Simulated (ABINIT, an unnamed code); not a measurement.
# Converging GW for SiO2 (Quartz) in ABINIT

Aim: raise bands and screening cutoff together for SiO2 (Quartz) and follow gap and time.

Calculated with ABINIT 10.8.3; LDA and many-body steps on it, plane waves.

### Step 1. The starting structure

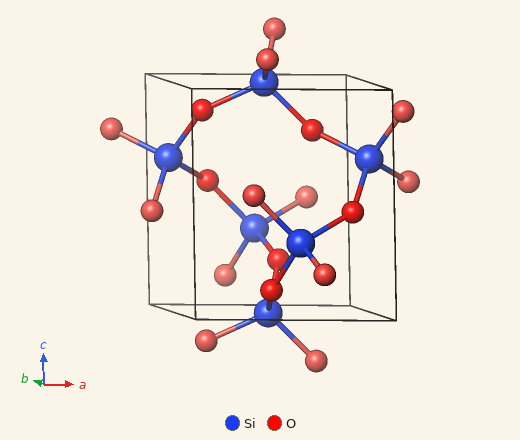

The cell as given, from a free direction (silicon blue, oxygen red). Some periodic images of atoms are drawn too.

Coordinates:

```cif
data_structure
_symmetry_space_group_name_H-M 'P3_121'
_symmetry_Int_Tables_number 152
_cell_length_a 4.9158
_cell_length_b 4.9158
_cell_length_c 5.4091
_cell_angle_alpha 90.000
_cell_angle_beta 90.000
_cell_angle_gamma 120.000
_cell_volume 113.20
loop_
_atom_site_label
_atom_site_type_symbol
_atom_site_symmetry_multiplicity
_atom_site_Wyckoff_symbol
_atom_site_fract_x
_atom_site_fract_y
_atom_site_fract_z
_atom_site_occupancy
Si1 Si 3 a 0.53030 0.00000 0.33333 1
O1 O 6 c 0.14620 0.41420 0.88100 1
```

The cell and positions come from the Crystallography Open Database and are kept as given unless a step says otherwise.

### Step 2. Empty states on the mesh, 3×3×4 mesh, 731 bands

This step: ABINIT 10.8.3; DFT, LDA, plane waves, norm-conserving pseudopotentials.

The sums over transitions need many empty states on a uniform mesh; this step solves for them.

File run.abi:

```
acell 3*1.0 Angstrom
rprim 
  4.915799999986 0.000000000003 0.000000000000
  -2.457899999996 4.257207679910 0.000000000000
  0.000000000000 0.000000000000 5.409100000000
ntypat 2
znucl 14 8
natom 9
typat 1 1 1 2 2 2 2 2 2
xred 
  0.530300000000 0.000000000000 0.333333333333
  0.000000000000 0.530300000000 0.666666666667
  0.469700000000 0.469700000000 -0.000000000000
  0.146200000000 0.414200000000 0.881000000000
  0.585800000000 0.732000000000 0.214333333333
  0.268000000000 0.853800000000 0.547666666667
  0.414200000000 0.146200000000 0.119000000000
  0.732000000000 0.585800000000 0.785666666667
  0.853800000000 0.268000000000 0.452333333333
pp_dirpath "pseudos"
pseudos "Si.upf, O.upf"
ecut 36
ngkpt 3 3 4
nshiftk 1
shiftk 0 0 0
kptopt 1
chksymbreak 0
iscf -2
irdden 1
istwfk *1
nband 731
nbdbuf 66
tolwfr 1e-09
nstep 60
prtvol 0
indata_prefix "in"
outdata_prefix "out"
tmpdata_prefix "tmp"
```

Command:

```console
OMP_NUM_THREADS=1 mpirun -n 10 abinit run.abi > log
```

Numbers of over 12 decimals in the logs are rounded to 6 here.

The log of the run:

```text
.Version 10.8.3 of ABINIT. v10.8.2 released Aug 2026.

 Symmetries : space group P3_1 2 1 (#152); Bravais hP (primitive hexag.)
[... echo of the input left out ...]
== DATASET  1 ==================================================================
-   mpi_nproc: 10, omp_nthreads: 1 (-1 if OMP is not activated)

--- !DatasetInfo
iteration_state: {dtset: 1, }
dimensions: {natom: 9, nkpt: 10, mband: 731, nsppol: 1, nspinor: 1, nspden: 1, mpw: 7935, }
cutoff_energies: {ecut:  36.0, pawecutdg:  -1.0, }
[...]
6.76624    6.77715    6.77723    6.78219    6.78861    6.78867    6.79570    6.79573
   6.79665    6.80321    6.80346    6.81048    6.81388    6.83363    6.83558    6.83846
   6.83957    6.87054    6.88453
 prteigrs : prtvol=0 or 1, do not print more k-points.

== END DATASET(S) ==============================================================
================================================================================

 -outvars: echo values of variables after computation  --------
            nband         731
             nkpt          10
          spgroup         152
 [... the other variables as echoed above ...]

 Calculation completed.
```

It took 12 min on 10 MPI ranks of Arm Neoverse V1, shared host; peak memory 2.1 GiB.

Numbers from this step:

```
gap                                                           : 5.801 eV
k of the valence top                                          : 0.3333, 0.3333, 0
k of the conduction bottom                                    : 0, 0, 0
least direct gap                                              : 6.126 eV
k points computed                                             : 10
lowest point of the top converged band, above the valence top : 174.4625 eV
```

On this mesh the gap is 5.801 eV.

The density comes from a self-consistent run that is not shown.

### Step 3. Screening, 3×3×4 mesh, 104 bands, screening to 95.2 eV

The RPA dielectric matrix is built and inverted for each q.

This step: RPA screening on LDA, plane waves, norm-conserving pseudopotentials.

Edit run.abi of step 2 so:

```diff
@@ -27,10 +27,11 @@
 chksymbreak 0
-iscf -2
-irdden 1
 istwfk *1
-nband 731
-nbdbuf 66
-tolwfr 1e-09
-nstep 60
-prtvol 0
+occopt 1
+irdwfk 1
+optdriver 3
+nband 104
+ecuteps 3.5
+inclvkb 2
+awtr 1
+symchi 1
 indata_prefix "in"
```

Command:

```console
OMP_NUM_THREADS=1 mpirun -n 16 abinit run.abi > log
```

The log of the run:

```text
.Version 10.8.3 of ABINIT. v10.8.2 released Aug 2026.

 Symmetries : space group P3_1 2 1 (#152); Bravais hP (primitive hexag.)
[... echo of the input left out ...]
== DATASET  1 ==================================================================
-   mpi_nproc: 16, omp_nthreads: 1 (-1 if OMP is not activated)

--- !DatasetInfo
iteration_state: {dtset: 1, }
dimensions: {natom: 9, nkpt: 10, mband: 104, nsppol: 1, nspinor: 1, nspden: 1, mpw: 7935, }
cutoff_energies: {ecut:  36.0, pawecutdg:  -1.0, }
electrons: {nelect:   4.80000000E+01, charge:   0.00000000E+00, occopt:   1.00000000E+00, tsmear:   1.00000000E-02, }

 SCREENING: Calculation of the susceptibility and dielectric matrices

 Based on a program developped by R.W. Godby, V. Olevano, G. Onida, and L. Reining.
 Incorporated in ABINIT by V. Olevano, G.-M. Rignanese, and M. Torrent.
.Using double precision arithmetic ; gwpc =  8

[... cell and pseudopotentials left out ...]
--------------------------------------------------------------------------------

 ==== K-mesh for the wavefunctions ====
 Number of points in the irreducible wedge :    10
[... list of points left out ...]
 Together with  6 symmetry operations and time-reversal symmetry
 yields    36 points in the full Brillouin Zone.

 ==== Q-mesh for the screening function ====
 Number of points in the irreducible wedge :    10
[... list of points left out ...]
 Together with  6 symmetry operations and time-reversal symmetry
 yields    36 points in the full Brillouin Zone.

 setmesh: FFT mesh size selected  =    30x   30x   36
          total number of points  =        32400

 vcoul_init : cutoff-mode = AUXILIARY_FUNCTION
 q-points for optical limit:   1
     1)      0.000010    0.000020    0.000030

- screening: taking advantage of time-reversal symmetry
- Maximum band index for partially occupied states nbvw = 24
- Remaining bands to be divided among processors   nbcw = 80
- Number of bands treated by each node ~5

 Number of electrons calculated from density =   48.0000; Expected =   48.0000
 average of density, n =  0.062835
 r_s =    1.5604
 omega_plasma =   24.1800 [eV]

 calculating chi0 at frequencies [eV] :
  1    0.000000E+00    0.000000E+00
  2    0.000000E+00    2.417998E+01

--------------------------------------------------------------------------------
  q-point number  1        q = ( 0.000000, 0.000000, 0.000000) [r.l.u.]
--------------------------------------------------------------------------------
[... chi0 elements left out ...]
 For q-point:  0.000010 0.000020 0.000030
  dielectric constant =   2.4021
  dielectric constant without local fields =   2.5751

  Average fulfillment of the sum rule on Im[epsilon] for q-point    1 :     47.29  [%]
[... wings left out ...]
  q-point number  2        q = ( 0.333333, 0.000000, 0.000000) [r.l.u.]
--------------------------------------------------------------------------------
[... chi0 elements left out ...]
  Average fulfillment of the sum rule on Im[epsilon] for q-point    2 :     55.56  [%]

 [... 8 further q-points ...]
```

Wall time 32 s (16 MPI ranks); peak memory 5.2 GiB; 8.6 min of CPU time.

This step gave:

| Quantity | Value |
| --- | --- |
| ε∞ with local fields, on this mesh, along the program's q direction | 2.402 |
| the same without local fields | 2.575 |
| plasma frequency | 24.18 eV |
| plane waves in the screening matrix | 225 |

Local fields lower ε∞ by 7 %. On a Γ-centred mesh this coarse the value itself is usually too large, while a short band sum pulls it down.

### Step 4. 104 bands, 95.2 eV

The self-energy is evaluated for the states that the input lists, and the levels follow from it, in one-shot runs by the linearised quasiparticle equation.

This step: G0W0 on LDA, plane waves, norm-conserving pseudopotentials.

Edit run.abi of step 3 so:

```diff
@@ -30,8 +30,17 @@
 irdwfk 1
-optdriver 3
+optdriver 4
 nband 104
+gwcalctyp 0
+ecutsigx 36
+symsigma 1
+nkptgw 2
+kptgw 
+  0.3333333333 0.3333333333 0.0000000000
+  0.0000000000 0.0000000000 0.0000000000
+bdgw 
+  22 26
+  23 27
 ecuteps 3.5
-inclvkb 2
-awtr 1
-symchi 1
+irdscr 1
+ppmodel 1
 indata_prefix "in"
```

The log of the run:

```text
.Version 10.8.3 of ABINIT. v10.8.2 released Aug 2026.

 Symmetries : space group P3_1 2 1 (#152); Bravais hP (primitive hexag.)
[... echo of the input left out ...]
== DATASET  1 ==================================================================
-   mpi_nproc: 16, omp_nthreads: 1 (-1 if OMP is not activated)

--- !DatasetInfo
iteration_state: {dtset: 1, }
dimensions: {natom: 9, nkpt: 10, mband: 104, nsppol: 1, nspinor: 1, nspden: 1, mpw: 7935, }
cutoff_energies: {ecut:  36.0, pawecutdg:  -1.0, }
electrons: {nelect:   4.80000000E+01, charge:   0.00000000E+00, occopt:   1.00000000E+00, tsmear:   1.00000000E-02, }

 SIGMA: Calculation of the GW corrections

 Based on a program developped by R.W. Godby, V. Olevano, G. Onida, and L. Reining.
 Incorporated in ABINIT by V. Olevano, G.-M. Rignanese, and M. Torrent.
.Using double precision arithmetic ; gwpc =  8

[... cell and pseudopotentials left out ...]
--------------------------------------------------------------------------------

 ==== K-mesh for the wavefunctions ====
 Number of points in the irreducible wedge :    10
[... list of points left out ...]
 Together with  6 symmetry operations and time-reversal symmetry
 yields    36 points in the full Brillouin Zone.

 ==== Q-mesh for screening function ====
 Number of points in the irreducible wedge :    10
[... list of points left out ...]
 Together with  6 symmetry operations and time-reversal symmetry
 yields    36 points in the full Brillouin Zone.

 vcoul_init : cutoff-mode = AUXILIARY_FUNCTION
 q-points for optical limit:   1
     1)      0.000010    0.000020    0.000030
 setmesh: FFT mesh size selected  =    45x   45x   60
          total number of points  =       121500

 Number of electrons calculated from density =   48.0000; Expected =   48.0000
 average of density, n =  0.062835
 r_s =    1.5604
 omega_plasma =   24.1800 [eV]

 === KS Band Gaps ===
  >>>> For spin  1
   Minimum direct gap =   6.1255 [eV], located at k-point      :   0.0000  0.0000  0.0000
   Fundamental gap    =   5.8014 [eV], Top of valence bands at :   0.3333  0.3333  0.0000
                                       Bottom of conduction at :   0.0000  0.0000  0.0000
 SIGMA fundamental parameters:
 PLASMON POLE MODEL  1
 number of plane-waves for SigmaX                 7935
 number of plane-waves for SigmaC and W            225
 number of plane-waves for wavefunctions          7935
 number of bands                                   104
 number of independent spin polarizations            1
 number of spinorial components                      1
 number of k-points in IBZ                          10
 number of q-points in IBZ                          10
 number of symmetry operations                       6
 number of k-points in BZ                           36
 number of q-points in BZ                           36
 number of frequencies for dSigma/dE                 9
 frequency step for dSigma/dE [eV]                0.25
 number of omega for Sigma on real axis              0
 max omega for Sigma on real axis  [eV]           0.00
 zcut for avoiding poles [eV]                     0.10

 EPSILON^-1 parameters (SCR file):
 dimension of the eps^-1 matrix on file            225
 dimension of the eps^-1 matrix used               225
 number of plane-waves for wavefunctions          7935
 number of bands                                   104
 number of q-points in IBZ                          10
 number of frequencies                               2
 number of real frequencies                          1
 number of imag frequencies                          1

 matrix elements of self-energy operator (all in [eV])

 Perturbative Calculation

--- !SelfEnergy_ee
iteration_state: {dtset: 1, }
kpoint     : [   0.333,    0.333,    0.000, ]
spin       : 1
KS_gap     :    8.700
QP_gap     :   12.048
Delta_QP_KS:    3.349
data: !SigmaeeData |
     Band     E0 <VxcDFT>   SigX SigC(E0)      Z dSigC/dE  Sig(E)    E-E0       E
       22  -0.320 -19.498 -25.443   4.338   0.818  -0.222 -20.812  -1.314  -1.635
       23  -0.320 -19.498 -25.443   4.338   0.818  -0.222 -20.812  -1.314  -1.635
       24   0.118 -19.840 -25.684   4.327   0.819  -0.221 -21.083  -1.243  -1.124
       25   8.818 -12.569  -7.125  -2.999   0.861  -0.161 -10.463   2.106  10.924
       26   8.818 -12.569  -7.125  -2.999   0.861  -0.161 -10.463   2.106  10.924

--- !SelfEnergy_ee
iteration_state: {dtset: 1, }
kpoint     : [   0.000,    0.000,    0.000, ]
spin       : 1
KS_gap     :    6.125
QP_gap     :    9.078
Delta_QP_KS:    2.952
data: !SigmaeeData |
     Band     E0 <VxcDFT>   SigX SigC(E0)      Z dSigC/dE  Sig(E)    E-E0       E
       23  -0.206 -19.281 -25.136   4.265   0.819  -0.220 -20.584  -1.303  -1.509
       24  -0.206 -19.281 -25.136   4.265   0.819  -0.220 -20.584  -1.303  -1.509
       25   5.920 -11.309  -6.504  -2.914   0.872  -0.147  -9.660   1.649   7.569
       26   9.156 -10.834  -5.317  -3.135   0.866  -0.154  -8.770   2.063  11.220
       27   9.156 -10.834  -5.317  -3.135   0.866  -0.154  -8.770   2.063  11.220

== END DATASET(S) ==============================================================
================================================================================

 -outvars: echo values of variables after computation  --------
           etotal      0.0000000000E+00
            nband         104
             nkpt          10
          spgroup         152
 [... the other variables as echoed above ...]

 Calculation completed.
```

The job ended after 5.5 s (16 MPI ranks; peak memory 3.1 GiB).

Numbers from this step:

* G0W0 gap on the points computed: 8.693 eV
* starting gap on the mesh: 5.801 eV
* k of the valence top: 0.3333, 0.3333, 0
* k of the conduction bottom: 0, 0, 0
* Z at the valence top: 0.819
* Z at the conduction bottom: 0.872
* least direct G0W0 gap on the computed points: 9.078 eV

The gap on the mesh goes from 5.80 eV to 8.69 eV, a correction of +2.89 eV.

### Step 5. Screening, 3×3×4 mesh, 285 bands, screening to 176.9 eV

This step: RPA screening on LDA, plane waves, norm-conserving pseudopotentials.

Edit run.abi of step 4 so:

```diff
@@ -30,17 +30,8 @@
 irdwfk 1
-optdriver 4
-nband 104
-gwcalctyp 0
-ecutsigx 36
-symsigma 1
-nkptgw 2
-kptgw 
-  0.3333333333 0.3333333333 0.0000000000
-  0.0000000000 0.0000000000 0.0000000000
-bdgw 
-  22 26
-  23 27
-ecuteps 3.5
-irdscr 1
-ppmodel 1
+optdriver 3
+nband 285
+ecuteps 6.5
+inclvkb 2
+awtr 1
+symchi 1
 indata_prefix "in"
```

The log of the run:

```text
.Version 10.8.3 of ABINIT. v10.8.2 released Aug 2026.

 Symmetries : space group P3_1 2 1 (#152); Bravais hP (primitive hexag.)
[... echo of the input left out ...]
== DATASET  1 ==================================================================
-   mpi_nproc: 16, omp_nthreads: 1 (-1 if OMP is not activated)

--- !DatasetInfo
iteration_state: {dtset: 1, }
dimensions: {natom: 9, nkpt: 10, mband: 285, nsppol: 1, nspinor: 1, nspden: 1, mpw: 7935, }
cutoff_energies: {ecut:  36.0, pawecutdg:  -1.0, }
electrons: {nelect:   4.80000000E+01, charge:   0.00000000E+00, occopt:   1.00000000E+00, tsmear:   1.00000000E-02, }

 SCREENING: Calculation of the susceptibility and dielectric matrices

 Based on a program developped by R.W. Godby, V. Olevano, G. Onida, and L. Reining.
 Incorporated in ABINIT by V. Olevano, G.-M. Rignanese, and M. Torrent.
.Using double precision arithmetic ; gwpc =  8

[... cell and pseudopotentials left out ...]
--------------------------------------------------------------------------------

 ==== K-mesh for the wavefunctions ====
 Number of points in the irreducible wedge :    10
[... list of points left out ...]
 Together with  6 symmetry operations and time-reversal symmetry
 yields    36 points in the full Brillouin Zone.

 ==== Q-mesh for the screening function ====
 Number of points in the irreducible wedge :    10
[... list of points left out ...]
 Together with  6 symmetry operations and time-reversal symmetry
 yields    36 points in the full Brillouin Zone.

 setmesh: FFT mesh size selected  =    36x   36x   45
          total number of points  =        58320

 vcoul_init : cutoff-mode = AUXILIARY_FUNCTION
 q-points for optical limit:   1
     1)      0.000010    0.000020    0.000030

- screening: taking advantage of time-reversal symmetry
- Maximum band index for partially occupied states nbvw = 24
- Remaining bands to be divided among processors   nbcw = 261
- Number of bands treated by each node ~16

 Number of electrons calculated from density =   48.0000; Expected =   48.0000
 average of density, n =  0.062835
 r_s =    1.5604
 omega_plasma =   24.1800 [eV]

 calculating chi0 at frequencies [eV] :
  1    0.000000E+00    0.000000E+00
  2    0.000000E+00    2.417998E+01

--------------------------------------------------------------------------------
  q-point number  1        q = ( 0.000000, 0.000000, 0.000000) [r.l.u.]
--------------------------------------------------------------------------------
[... chi0 elements left out ...]
 For q-point:  0.000010 0.000020 0.000030
  dielectric constant =   2.3830
  dielectric constant without local fields =   2.6028

  Average fulfillment of the sum rule on Im[epsilon] for q-point    1 :     75.43  [%]
[... wings left out ...]
  q-point number  2        q = ( 0.333333, 0.000000, 0.000000) [r.l.u.]
--------------------------------------------------------------------------------
[... chi0 elements left out ...]
  Average fulfillment of the sum rule on Im[epsilon] for q-point    2 :     79.83  [%]

 [... 8 further q-points ...]
```

The job ended after 4.2 min (16 MPI ranks; peak memory 9.1 GiB).

This step gave:

```yaml
eps_infinity_with_local_fields_on_this_mesh_along_the_program_s_q_direction: 2.383
the_same_without_local_fields: 2.603
plasma_frequency: 24.18 eV
plane_waves_in_the_screening_matrix: 575
```

(Continued in part 2 of 2.)

[Paths, hosts, dates, memory and timing lines, banners, echoed tables and standing remarks are left out of the program output.]

[Logs are printed without paths, hosts, clocks, repeated set-up lines and the standing remarks that a program may print on its own settings, such as how far it seeks lower states.]

[Runs of the session that timed out or met a known fault of the program may be left out.]

[Hosts, paths, dates, database ids (printed as entryN), source tags and the programs' standing remarks are cut or masked in the printed files.]

[G0W0 gaps are taken among the corrected bands and points alone; a level outside them can change the order at an edge.]

[Where the unnamed code stands beside ABINIT at settings called matched, ABINIT's density can come from a denser mesh and the files from another edition; pairs whose starting gaps differed by over 0.03 eV were left out, so agreement reads better than it is.]
